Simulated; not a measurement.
Run report: MgC24, geometry relaxation (part 1 of 2)

The run: geometry relaxation of MgC24 (slab, 25 atoms in the cell). Method and program: DFT LDA, scalar-relativistic, plane waves, PAW, PAW set soft_1, no spin polarisation.

The structure derives from an entry of the Crystallography Open Database. The input holds or restrains some coordinates. Forces given for the steps count only the free coordinates.

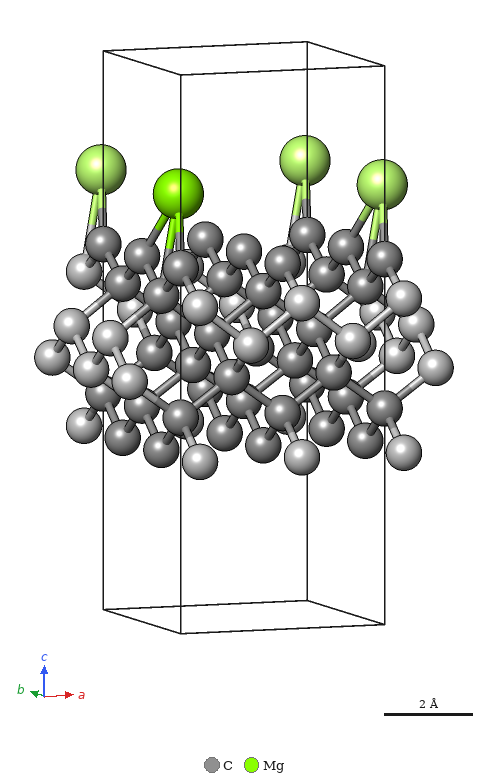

The structure as given in the input (ball-and-stick view of the cell of the calculation, with the vacuum cut short, seen slightly off an axis; neighbours outside the cell are drawn fainter). An atom can appear more than once, as a periodic image.

Input file:
```yaml
crystal:
  lattice:
    - [4.9942923272, 0.0, 0.0]
    - [0.0, 4.9942923272, 0.0]
    - [0.0, 0.0, 19.8274759533]
  atoms:
    - { symbol: C, position: [0.0, 0.25, 0.2017402522] }
    - { symbol: C, position: [0.0, 0.75, 0.2017402522] }
    - { symbol: C, position: [0.5, 0.25, 0.2017402522] }
    - { symbol: C, position: [0.5, 0.75, 0.2017402522] }
    - { symbol: C, position: [0.0, 0.0, 0.246268083] }
    - { symbol: C, position: [0.0, 0.5, 0.246268083] }
    - { symbol: C, position: [0.5, 0.0, 0.246268083] }
    - { symbol: C, position: [0.5, 0.5, 0.246268083] }
    - { symbol: C, position: [0.25, 0.0, 0.2907959137] }
    - { symbol: C, position: [0.25, 0.5, 0.2907959137] }
    - { symbol: C, position: [0.75, 0.0, 0.2907959137] }
    - { symbol: C, position: [0.75, 0.5, 0.2907959137] }
    - { symbol: C, position: [0.25, 0.25, 0.3343804187] }
    - { symbol: C, position: [0.25, 0.75, 0.3343804187] }
    - { symbol: C, position: [0.75, 0.25, 0.3343804187] }
    - { symbol: C, position: [0.75, 0.75, 0.3343804187] }
    - { symbol: C, position: [0.0, 0.25, 0.3811128645] }
    - { symbol: C, position: [0.0, 0.75, 0.3811128645] }
    - { symbol: C, position: [0.5, 0.25, 0.3811128645] }
    - { symbol: C, position: [0.5, 0.75, 0.3811128645] }
    - { symbol: C, position: [0.0, 0.0, 0.4199967748] }
    - { symbol: C, position: [0.0, 0.5, 0.4199967748] }
    - { symbol: C, position: [0.5, 0.0, 0.4199967748] }
    - { symbol: C, position: [0.5, 0.5, 0.4199967748] }
    - { symbol: Mg, position: [0.0833333333, 0.25, 0.498550599] }
basis:
  ecutwfc: 420
kpoints:
  mp_grid: { grid: [6, 6, 1] }
hamiltonian:
  xc: lda
  pseudopotentials: { kind: paw, paw: { folder: soft_1 } }
scf:
  occupations: { method: gaussian, width: 0.05 }
output:
  forces: true
  eigenvalues: true
  write_density: true
  write_potential: true
  elf: true
  volumetric_format: npy
relax:
  adjacent_minimum: "off"
  f_tol: 0.025
  max_steps: 16
  constraints:
    - { sites: [0, 1, 2, 3, 4, 5, 6, 7, 8, 9, 10, 11, 12, 13, 14, 15, 16, 17, 18, 19, 20, 21, 22, 23] }
    - { sites: [24], fix: xy }
efield:
  axis: 3
  dipole_correction: true
  ramp_width: 0.04
```

Run on 2 threads of Arm Neoverse V1, 24 GiB of memory available, shared host.

Command:
```bash
dft run input.yaml --threads 2 --pin off --max-ram 6144MiB --backend cpu --events-out ev --progress --plain --runs-dir out
```

What the program printed:
```
Warning: [file] the record states the generating functional pbe (its physics header spells it `PBE`), which answers neither for hamiltonian.xc's functional nor for the lda family's — results may be inconsistent (PPs are generated against a specific XC)
Warning: [file] the record states the generating functional pbe (its physics header spells it `PBE`), which answers neither for hamiltonian.xc's functional nor for the lda family's — results may be inconsistent (PPs are generated against a specific XC)
Engine: dft, aarch64-unknown-linux-gnu
Pseudopotentials: kind: paw
Pseudopotential: C, paw, valence charge 4, recommended cutoff 420 eV (normal), [file]
Pseudopotential: Mg, paw, valence charge 10, recommended cutoff 420 eV (normal), [file]
Functional definition: SPW92
  exchange = slater_x
  correlation = pw_c
Crystal: 25 atoms, lattice volume = 494.556 Å³
Basis set: ecut = 420 eV, 9687 PW (Γ)
Bands: 78, of which v1, the nominal top of the filled ones, is band 53 counted from 1 (52 counted from 0)
Symmetry: 2 space group operations
Space group: Pm (ITA 6), of the structure as read, at distance tolerance 7.9e-5 Å
k-points: 16 of 36 (time reversal used)
Non-local potential: C, projectors of the file, l = 0: 2, l = 1: 2, l = 2: 1
Non-local potential: Mg, projectors of the file, l = 0: 3, l = 1: 2, l = 2: 1
PAW form: soft (Blöchl's): semilocal exchange-correlation on the pseudo side does not see the compensation charge
PAW frozen core: C, regenerated for the run's functional, and the local potential with it (the file was generated under x = pbe(κ = 0.804, μ = 0.2195149727645171), c = pbe(β = 0.06672455060314922))
PAW frozen core: Mg, regenerated for the run's functional, and the local potential with it (the file was generated under x = pbe(κ = 0.804, μ = 0.2195149727645171), c = pbe(β = 0.06672455060314922))
PAW one-centre angular grid: C, 110 points (default); XC on 64 Gauss nodes
PAW one-centre angular grid: Mg, 110 points (default); XC on 64 Gauss nodes
Initial density: superposition of atomic densities (neutral atoms: chi_scale 0, normalization atom)
Initial wavefunctions: pseudopotential atomic-orbital guess
Functional: x = slater, c = lda
SCF iter   1: F=—  HF=-7717.637724 eV  |F-HF|=—  |Δ(HF+E_count)|=         —  Δρ=7.49e-2  dr2=2.87e1  ethr=3.10e-3  p=-0.000 e·Å  D=-3.91e-7 V/Å  ΔV_dip=0.00 eV  dr2_dipole=6.13e-1  V_vac-E_F(+/−)=8.64/8.64 eV  ⟨swp⟩=9.1  Hψ=7306  notcnv=0  defer=131
efield: sawtooth ramp at fractional position 0.8301 (placed from the atoms, in the widest stretch of the axis that holds none; the zero of the levels goes with the place), width 0.0400; the density the first Hamiltonian is built on has a dipole p = -0.000 e·Å; the dipole correction subtracts the counter field D = -3.91e-7 V/Å, which shifts the + side's vacuum level by +0.00 eV against the − side's; the planar-averaged density in the ramp window peaks in size at 1.7e-6 e/Å³
preconditioner: auto → LDOS  [insulator: Δε(μ)=0.075 eV  Ē_g=14.780 eV  σ=0.050 eV  W_gap=0.71  n_scr=84 (ndim 8)  ℏωp=16.5 eV  f_vac=0.564  D(μ)=3.05/eV (n_scr^D=6)  ε∞_Penn≈2.3  β→1.0]
SCF iter   2: F=—  HF=-7715.558785 eV  |F-HF|=—  |Δ(HF+E_count)|=    2.08e0  Δρ=4.58e-2  dr2=1.33e2  ethr=3.10e-3  p=1.271 e·Å  D=4.65e-1 V/Å  ΔV_dip=-9.22 eV  dr2_dipole=9.70e1  V_vac-E_F(+/−)=-1.88/7.34 eV  ⟨swp⟩=11.3  Hψ=5322  notcnv=0  defer=315  recentre
SCF iter   3: F=—  HF=-7709.374787 eV  |F-HF|=—  |Δ(HF+E_count)|=    6.18e0  Δρ=3.04e-2  dr2=7.25e0  ethr=3.10e-3  p=0.274 e·Å  D=1.00e-1 V/Å  ΔV_dip=-1.99 eV  dr2_dipole=4.44e-1  V_vac-E_F(+/−)=6.30/8.28 eV  ⟨swp⟩=5.8  Hψ=3973  notcnv=0  defer=266
SCF iter   4: F=—  HF=-7707.259588 eV  |F-HF|=—  |Δ(HF+E_count)|=    2.12e0  Δρ=4.81e-3  dr2=7.51e-1  ethr=3.10e-3  p=0.198 e·Å  D=7.24e-2 V/Å  ΔV_dip=-1.43 eV  dr2_dipole=6.96e-1  V_vac-E_F(+/−)=6.12/7.58 eV  ⟨swp⟩=4.3  Hψ=2681  notcnv=0  defer=270
SCF iter   5: F=—  HF=-7707.210777 eV  |F-HF|=—  |Δ(HF+E_count)|=   4.88e-2  Δρ=1.88e-3  dr2=3.32e-1  ethr=7.09e-4  p=0.266 e·Å  D=9.74e-2 V/Å  ΔV_dip=-1.93 eV  dr2_dipole=3.29e-1  V_vac-E_F(+/−)=5.75/7.70 eV  ⟨swp⟩=2.4  Hψ=1786  notcnv=0  defer=270
SCF iter   6: F=—  HF=-7707.146076 eV  |F-HF|=—  |Δ(HF+E_count)|=   6.47e-2  Δρ=1.29e-3  dr2=1.82e-1  ethr=3.13e-4  p=0.353 e·Å  D=1.29e-1 V/Å  ΔV_dip=-2.56 eV  dr2_dipole=1.98e-1  V_vac-E_F(+/−)=5.12/7.69 eV  ⟨swp⟩=3.4  Hψ=1278  notcnv=0  defer=268
SCF iter   7: F=—  HF=-7707.070371 eV  |F-HF|=—  |Δ(HF+E_count)|=   7.57e-2  Δρ=8.57e-4  dr2=9.65e-3  ethr=1.72e-4  p=0.620 e·Å  D=2.27e-1 V/Å  ΔV_dip=-4.50 eV  dr2_dipole=1.67e-3  V_vac-E_F(+/−)=3.20/7.71 eV  ⟨swp⟩=5.4  Hψ=1661  notcnv=0  defer=266
SCF iter   8: F=—  HF=-7707.073257 eV  |F-HF|=—  |Δ(HF+E_count)|=   2.89e-3  Δρ=6.13e-4  dr2=1.13e-2  ethr=9.10e-6  p=0.720 e·Å  D=2.63e-1 V/Å  ΔV_dip=-5.22 eV  dr2_dipole=6.22e-3  V_vac-E_F(+/−)=2.49/7.72 eV  ⟨swp⟩=4.4  Hψ=2416  notcnv=0  defer=263
SCF iter   9: F=—  HF=-7707.072635 eV  |F-HF|=—  |Δ(HF+E_count)|=   6.23e-4  Δρ=2.53e-4  dr2=5.48e-3  ethr=9.10e-6  p=0.729 e·Å  D=2.67e-1 V/Å  ΔV_dip=-5.29 eV  dr2_dipole=4.99e-3  V_vac-E_F(+/−)=2.43/7.72 eV  ⟨swp⟩=1.9  Hψ=1306  notcnv=0  defer=262
SCF iter  10: F=—  HF=-7707.071608 eV  |F-HF|=—  |Δ(HF+E_count)|=   1.03e-3  Δρ=7.36e-5  dr2=1.01e-4  ethr=5.17e-6  p=0.678 e·Å  D=2.48e-1 V/Å  ΔV_dip=-4.92 eV  dr2_dipole=2.18e-5  V_vac-E_F(+/−)=2.79/7.71 eV  ⟨swp⟩=3.2  Hψ=1310  notcnv=0  defer=262
SCF iter  11: F=-7707.071597 eV  HF=-7707.071603 eV  |F-HF|=5.57e-6  |Δ(HF+E_count)|=   5.30e-6  Δρ=2.20e-5  dr2=5.90e-6  ethr=1.47e-8  p=0.680 e·Å  D=2.49e-1 V/Å  ΔV_dip=-4.94 eV  dr2_dipole=2.23e-6  V_vac-E_F(+/−)=2.78/7.71 eV  ⟨swp⟩=44.4  Hψ=21505  notcnv=0
SCF 1 converged in 11 iterations: F = -7707.071597 eV  dr2 = 5.90e-6
  greatest PAW one-centre occupation: 1.000 electrons in one spin orbital (limit 2), on the Mg atom at site 24 (counted from 0), in its partial waves of l = 1
relax step   1: F+E_penalty+E_count = -7707.07159705 eV  Δ(F+E_penalty+E_count) = +0.000e0 eV  max|allowed force component| = 1.114e-1 eV/Å  Δτ_max = 0.0000 Å  (11 SCF iters, dr2 threshold 1.56e-5 eV, accepted)
Initial density: handed on by an earlier stage of this run
Initial wavefunctions: those handed on with the density
iter 1 solved again at ethr=1.54e-7 eV; its pass at ethr=3.10e-3 eV (dr2=1.64e-4 eV) is discarded
SCF iter   1: F=—  HF=-7707.071977 eV  |F-HF|=—  |Δ(HF+E_count)|=         —  Δρ=1.21e-4  dr2=1.52e-4  ethr=1.54e-7  p=0.680 e·Å  D=2.49e-1 V/Å  ΔV_dip=-4.94 eV  dr2_dipole=3.70e-5  V_vac-E_F(+/−)=2.78/7.71 eV  ⟨swp⟩=2.7  Hψ=3207  notcnv=0  defer=157
efield: sawtooth ramp at fractional position 0.8301 (handed on by an earlier solve), width 0.0400; the density the first Hamiltonian is built on has a dipole p = 0.680 e·Å; the dipole correction subtracts the counter field D = 2.49e-1 V/Å, which shifts the + side's vacuum level by -4.94 eV against the − side's; the planar-averaged density in the ramp window peaks in size at 2.1e-6 e/Å³
preconditioner: auto → LDOS  [insulator: Δε(μ)=0.053 eV  Ē_g=13.302 eV  σ=0.050 eV  W_gap=0.53  n_scr=84 (ndim 8)  ℏωp=16.5 eV  f_vac=0.577  D(μ)=3.84/eV (n_scr^D=6)  ε∞_Penn≈2.5  β→1.0]
SCF iter   2: F=—  HF=-7707.071962 eV  |F-HF|=—  |Δ(HF+E_count)|=   1.48e-5  Δρ=3.63e-5  dr2=9.04e-6  ethr=1.43e-7  p=0.680 e·Å  D=2.49e-1 V/Å  ΔV_dip=-4.93 eV  dr2_dipole=1.83e-8  V_vac-E_F(+/−)=2.78/7.71 eV  ⟨swp⟩=2.1  Hψ=1427  notcnv=0  defer=157
SCF iter   3: F=—  HF=-7707.071963 eV  |F-HF|=—  |Δ(HF+E_count)|=   9.32e-7  Δρ=2.89e-5  dr2=8.88e-6  ethr=7.32e-10  p=0.679 e·Å  D=2.48e-1 V/Å  ΔV_dip=-4.93 eV  dr2_dipole=9.76e-7  V_vac-E_F(+/−)=2.79/7.71 eV  ⟨swp⟩=24.4  Hψ=15789  notcnv=0
SCF iter   4: F=-7707.071961 eV  HF=-7707.071961 eV  |F-HF|=6.95e-7  |Δ(HF+E_count)|=   1.69e-6  Δρ=5.16e-6  dr2=5.67e-7  ethr=7.32e-10  p=0.680 e·Å  D=2.49e-1 V/Å  ΔV_dip=-4.93 eV  dr2_dipole=2.03e-7  V_vac-E_F(+/−)=2.78/7.71 eV  ⟨swp⟩=16.0  Hψ=11981  notcnv=0
SCF 2 converged in 4 iterations: F = -7707.071961 eV  dr2 = 5.67e-7
relax step   2: F+E_penalty+E_count = -7707.07196057 eV  Δ(F+E_penalty+E_count) = -3.635e-4 eV  max|allowed force component| = 5.884e-2 eV/Å  Δτ_max = 0.0042 Å  (4 SCF iters, dr2 threshold 7.76e-7 eV, accepted)
SCF iter   1: F=—  HF=-7707.071961 eV  |F-HF|=—  |Δ(HF+E_count)|=         —  Δρ=1.40e-4  dr2=1.89e-4  ethr=1.77e-6  p=0.680 e·Å  D=2.49e-1 V/Å  ΔV_dip=-4.93 eV  dr2_dipole=3.11e-5  V_vac-E_F(+/−)=2.79/7.72 eV  ⟨swp⟩=2.0  Hψ=2019  notcnv=0  defer=169
efield: sawtooth ramp at fractional position 0.8301 (handed on by an earlier solve), width 0.0400; the density the first Hamiltonian is built on has a dipole p = 0.680 e·Å; the dipole correction subtracts the counter field D = 2.49e-1 V/Å, which shifts the + side's vacuum level by -4.93 eV against the − side's; the planar-averaged density in the ramp window peaks in size at 1.9e-6 e/Å³
preconditioner: auto → LDOS  [insulator: Δε(μ)=0.053 eV  Ē_g=13.304 eV  σ=0.050 eV  W_gap=0.53  n_scr=84 (ndim 8)  ℏωp=16.5 eV  f_vac=0.577  D(μ)=3.81/eV (n_scr^D=6)  ε∞_Penn≈2.5  β→1.0]
SCF iter   2: F=—  HF=-7707.071938 eV  |F-HF|=—  |Δ(HF+E_count)|=   2.37e-5  Δρ=4.27e-5  dr2=2.35e-5  ethr=1.78e-7  p=0.680 e·Å  D=2.49e-1 V/Å  ΔV_dip=-4.93 eV  dr2_dipole=3.24e-6  V_vac-E_F(+/−)=2.78/7.71 eV  ⟨swp⟩=2.0  Hψ=1910  notcnv=0  defer=174
SCF iter   3: F=—  HF=-7707.072102 eV  |F-HF|=—  |Δ(HF+E_count)|=   1.65e-4  Δρ=3.19e-5  dr2=3.12e-5  ethr=2.22e-8  p=0.678 e·Å  D=2.48e-1 V/Å  ΔV_dip=-4.92 eV  dr2_dipole=1.01e-5  V_vac-E_F(+/−)=2.80/7.71 eV  ⟨swp⟩=2.9  Hψ=1904  notcnv=0  defer=174
SCF iter   4: F=—  HF=-7707.072097 eV  |F-HF|=—  |Δ(HF+E_count)|=   5.45e-6  Δρ=8.68e-6  dr2=9.09e-7  ethr=2.22e-8  p=0.679 e·Å  D=2.48e-1 V/Å  ΔV_dip=-4.92 eV  dr2_dipole=1.33e-7  V_vac-E_F(+/−)=2.79/7.71 eV  ⟨swp⟩=2.0  Hψ=1115  notcnv=0  defer=174
SCF iter   5: F=-7707.072097 eV  HF=-7707.072097 eV  |F-HF|=5.58e-8  |Δ(HF+E_count)|=   1.20e-7  Δρ=2.32e-6  dr2=6.97e-8  ethr=9.43e-11  p=0.679 e·Å  D=2.48e-1 V/Å  ΔV_dip=-4.93 eV  dr2_dipole=1.27e-8  V_vac-E_F(+/−)=2.79/7.71 eV  ⟨swp⟩=21.6  Hψ=13264  notcnv=0
SCF 3 converged in 5 iterations: F = -7707.072097 eV  dr2 = 6.97e-8
relax step   3: F+E_penalty+E_count = -7707.07209687 eV  Δ(F+E_penalty+E_count) = -1.363e-4 eV  max|allowed force component| = 6.761e-4 eV/Å  Δτ_max = 0.0047 Å  (5 SCF iters, accepted)
```

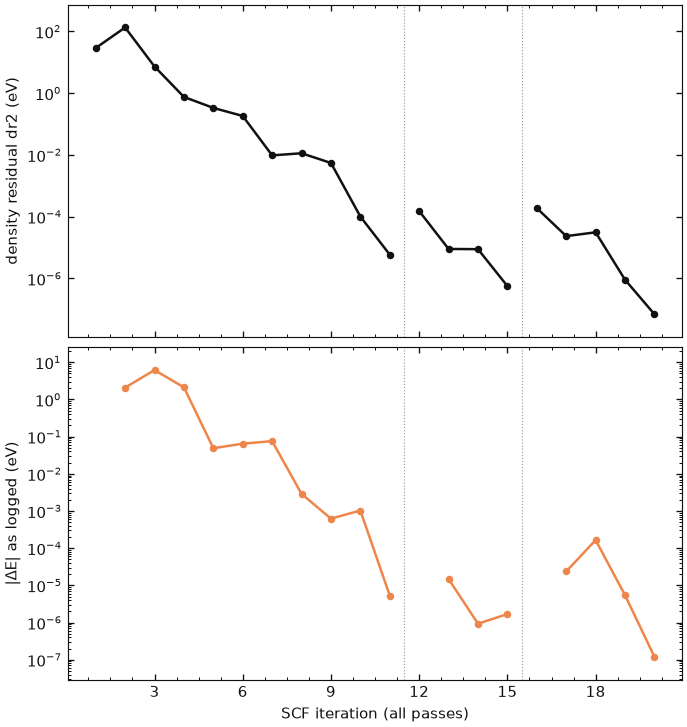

Convergence of the self-consistent field: density residual dr2 and size of the energy change against the SCF iteration. The dotted lines part the SCF passes of the relaxation: geometry steps, rejected trials and re-solves on a re-selected basis. The passes take 11, 4 and 5 iterations.

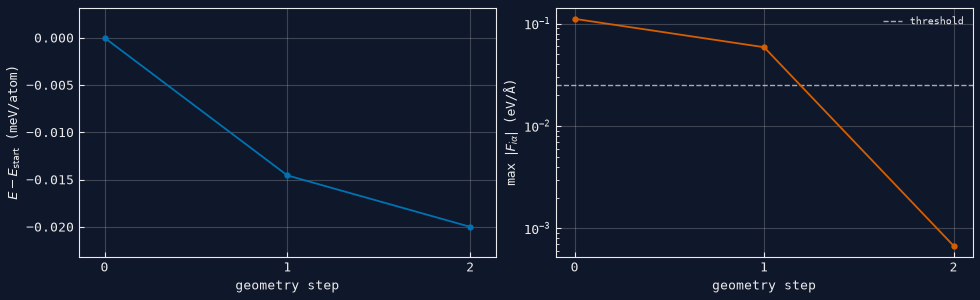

Progress of the restrained relaxation, step by step (the first geometry is step 0 here and step 1 in the log). Mg25 moves most: 0.009 Å. C stays in place. The cell stays as it was. Distances before and after: C17–Mg25 2.365 → 2.357 Å, C21–Mg25 2.039 → 2.032 Å. Over 2 geometry steps the energy falls by next to nothing (0.0 meV per atom). Largest force component: 0.11 eV/Å at the start, 0.00068 eV/Å at the end. (Atoms are counted from 1 in the order of the input.)

```
WARN: The output density's exchange-correlation potential varies sharply where the density is thin. Do not read a vacuum level from v_tot or v_xc, or from such a field of the output density. On a cell that repeats whose density bears no net charge and no dipole along the vacuum's axis use v_es (v_loc + v_h of the components); under efield.dipole_correction with no amplitude use v_es + v_field, which holds any external_charges[].barrier, or the levels of the report's work_function block, which leave it out; under a non-zero efield.amplitude the vacuum is tilted and has no level; on a cell that repeats and bears such a dipole with no correction it is tilted too, and efield.dipole_correction with no amplitude gives each side of its ramp a level where efield: is served; in a cell that repeats whose density bears a net charge (total_charge, or a fill off its count) it is curved and has none; of a slab under crystal.periodic whose density bears no net charge use v_es, which has a level on each side, short of where the two are joined; of another it falls or rises all the way out and has none; of a slab beside external_charges read slab_vacuum_level instead, which it has where they leave it neutral. The grid or the basis barely resolves most such structure, and the values can differ between equally converged runs; as a rule a tighter scf.convergence.dr2_threshold does not remove it. Where the density itself ripples (under the LDA too) a higher basis.ecutwfc lessens it. The files hold the spikes' plane waves up to the density's cutoff. Files: v_tot_of_output_density and the like, and their columns of v_z.tsv (output.write_potential); v_xc_of_output_density and the like, and their columns of v_comp_z.tsv (output.write_potential_components). Measured: with its Gaussian average of σ = 0.25 Å subtracted twice, the exchange-correlation potential is over 0.1 eV at 438 of the grid points where the equally averaged density (valence and model cores) is under 1e-3 e/Å³, and 0.261 eV at the most among them, at an averaged density of 4.1e-5 e/Å³. The input density's (outcome.potential() and, of a run that writes arrays, v_tot and v_xc) is over 0.1 eV, so measured, at 505 points of its own thin density, 0.262 eV at the most. See output.write_potential in the manual, Limitations
SCF converged after 5 iterations
Free energy (F): -7707.072097 eV
Harris-Foulkes:  -7707.072097 eV  (|F-HF|=5.58e-8)
Internal energy: -7707.067218 eV  (E = F + TS)
E sigma→0 (E₀):  -7707.069658 eV
Entropy (-TS):   -0.004879 eV (-0.195 meV/atom)
Fermi energy:    0.190772 eV
Dipole field:    D = 0.248495 V/Å  (p = 0.679159 e·Å, saw-weighted, corrected)
Work function:   Φ+ = 2.7873 eV   Φ− = 7.7143 eV
Levels:          The Fermi level and band energies are counted from a zero that moves with the ramp; work functions are not
--- Per-component energies (eV) ---
  E_band       = -1183.971279
  E_kinetic    = 2165.549492
  E_local      = -66647.658945  (includes V_loc(G=0)·N_el)
  E_nonlocal   = 781.294617
  E_hartree    = 32080.590716
  E_xc         = -1140.028418
  E_vxc        = -1411.472339  (∫ρ·V_xc dr)
  E_paw        = -2494.677772  (= ΣΔE_a)
  E_vpaw       = -243.561026  (= ΣTr[D̂ρ^β])
  E_aug_tail   = 0.000289  (compensation charges beyond the density's cutoff)
  E_efield     = 0.084384  (sawtooth field / dipole correction)
  E_vefield    = 10.740599  (∫n·V_field dr)
  E_ewald      = 27546.119960
  E_core_change = 1.658459  (= ΣΔE_core)
  E_smearing   = -0.004879  (= −TS)
  E_closure    = -0.000000  (closes the sum)
  Σ components = -7707.072097   (vs F -7707.072097, Δ=0.00e0)
```

The LDA relaxation behind this (25 atoms in its input) took 2.2 min of wall time on 2 threads of Arm Neoverse V1. The machine was shared, and the program was a development build.
